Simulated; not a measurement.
# Phonon dispersion of Sr

Strontium (Sr) in the cubic space group Fm3̄m, with a = 6.040 Å. Frequencies computed with PBE by linear response on a 4 × 4 × 4 mesh of wavevectors (a plane-wave cutoff of 762 eV and 12 × 12 × 12 k-points). The density of states is smoothed a little.

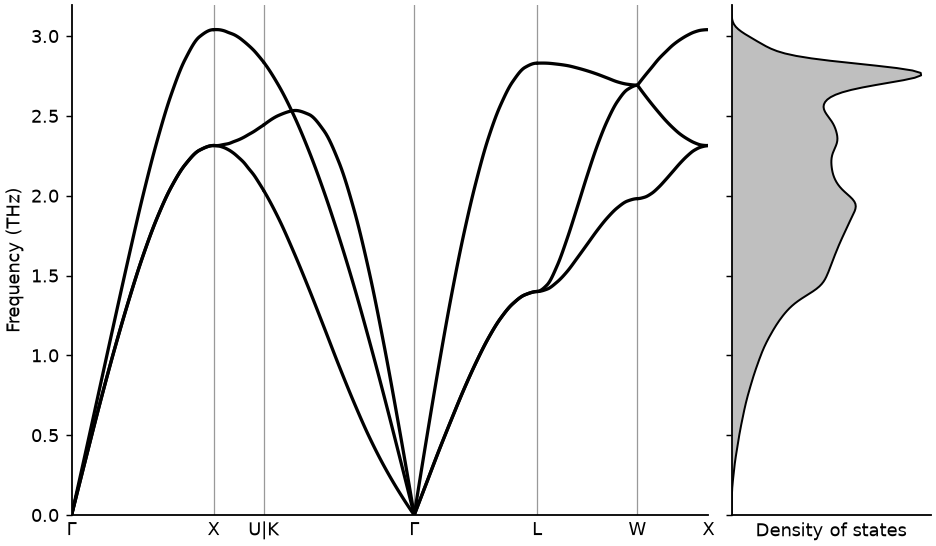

**Which of the acoustic branches coincide along a line from Γ?** Along Γ–X, for example, the two lowest branches coincide: they are the transverse acoustic pair, which reaches 2.31 THz at X.

**What do the slopes of the acoustic branches at Γ tell?** The slopes of the acoustic branches next to Γ give speeds of sound towards X of 2.1 km/s for the two transverse waves and 2.4 km/s for the longitudinal one.

**How many atoms does the primitive cell hold, judging by the number of branches?** One: there are 3 branches, three for each atom.

**What is the highest frequency on the path, in THz and in meV?** 3.04 THz, which is 12.6 meV.

Cost of the run (DFPT phonons, PBE, Sr, 1 atom, k-mesh 12×12×12, cutoff 761.9 eV, q-mesh 4×4×4): 1.7 min of wall time on 4 threads of Intel Xeon at 2.70GHz, shared host.
